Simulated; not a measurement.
System: CrI2, space group Cmc2_1.

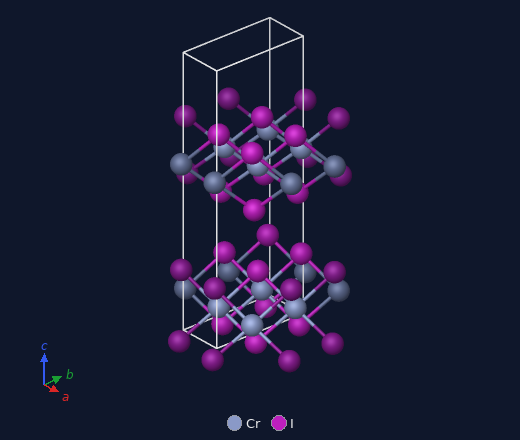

The structure (chromium light blue, iodine pink). 2×1×1 cells are drawn. Some periodic images of atoms are drawn too.

It takes space group Cmc2_1 (No. 36, orthorhombic). Conventional cell: a = 3.951 Å, b = 8.042 Å, c = 14.657 Å, α = 90.00°, β = 90.00°, γ = 90.00°. Nearest to Cr lie 5 I at 2.73 to 3.48 Å. I has 2 Cr at 2.73 Å nearest. Nearest to I lie 3 Cr at 2.73 to 3.48 Å. Farther neighbours and most contacts between anions are not listed.

```cif
data_structure
_symmetry_space_group_name_H-M 'P 1'
_symmetry_Int_Tables_number 1
_cell_length_a 4.4800
_cell_length_b 8.9601
_cell_length_c 14.6575
_cell_angle_alpha 90.000
_cell_angle_beta 90.000
_cell_angle_gamma 127.668
_cell_volume 465.74
loop_
_atom_site_label
_atom_site_type_symbol
_atom_site_fract_x
_atom_site_fract_y
_atom_site_fract_z
_atom_site_occupancy
Cr1 Cr 0.79535 0.10233 0.12359 1
Cr2 Cr 0.79535 0.60233 0.12359 1
Cr3 Cr 0.20465 0.39767 0.62359 1
Cr4 Cr 0.20465 0.89767 0.62359 1
I5 I 0.20890 0.39555 0.24341 1
I6 I 0.20890 0.89555 0.24341 1
I7 I 0.79110 0.10445 0.74341 1
I8 I 0.79110 0.60445 0.74341 1
I9 I 0.58681 0.20660 0.51201 1
I10 I 0.58681 0.70660 0.51201 1
I11 I 0.41319 0.29340 0.01201 1
I12 I 0.41319 0.79340 0.01201 1
```

Level of theory: PBEsol with U = 3.5 eV on Cr d; plane-wave spin-polarised DFT, collinear, default PAW files, self-consistent single point. Run with cutoff 420 eV, 10×5×2 k-mesh, Fermi-Dirac occupations, smearing width 0.05 eV, search for lower states off, initial order antiferro q=(0,1/2,0) +-+-, supercell matrix ([1, 0, 0], [0, 2, 0], [0, 0, 1]), start orbitals matrices of the lowest run so far, PAW set soft 2, starting moments 3 -3 3 -3 0 0 0 0 0 0 0 0 μB. Functional: PBEsol with U = 3.5 eV on Cr d. The cell is a computed entry of a database, at its computed volume; whether it is the phase that this substance takes at low temperature was not checked, so the results belong to this structure alone. The program's own search for lower states was off in the run that this rests on.

Question: Predict the site moment.

Opposed moments of equal size cancel, so the cell has no net moment. Symmetry leaves 3 kinds of site among the 12 atoms, and equivalent atoms carry values of equal size. Of the site moment by atom, the largest in size is 3.75 μB, on Cr1.

Site moment by atom:

```
atom  site moment (μB)
 Cr1              3.75
 Cr2             -3.75
 Cr3              3.75
 Cr4             -3.75
  I5              0.00
  I6              0.00
  I7              0.00
  I8              0.00
  I9              0.01
 I10             -0.01
 I11              0.01
 I12             -0.01
```

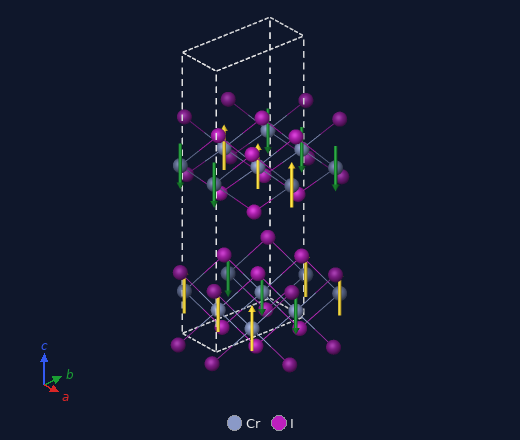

Site moment as arrows, the longest 3.75 μB. Up and down stand for the sign. Arrows give size and sign along the axis of quantisation, drawn up and down the page. The two directions have two colours. 2×1×1 cells are drawn.

Measured cost: 2 min on 4 threads of Arm Neoverse V1, shared host (SCF, PBEsol+U, spin-polarised, CrI2, 12 atoms, k-mesh 10×5×2, cutoff 420 eV).

[Logs and program files are shortened in this print: banners, set-up blocks, solver, clock and traceback lines can be left out without a mark of their own.]

[Logs are printed without paths, hosts, clocks, repeated set-up lines and the standing remarks that a program may print on its own settings, such as how far it seeks lower states.]

[Hosts, paths, dates, database ids (printed as entryN), source tags and the programs' standing remarks are cut or masked in the printed files.]

[Where a cell is said to come from a database of computed structures, the database is the Materials Project.]
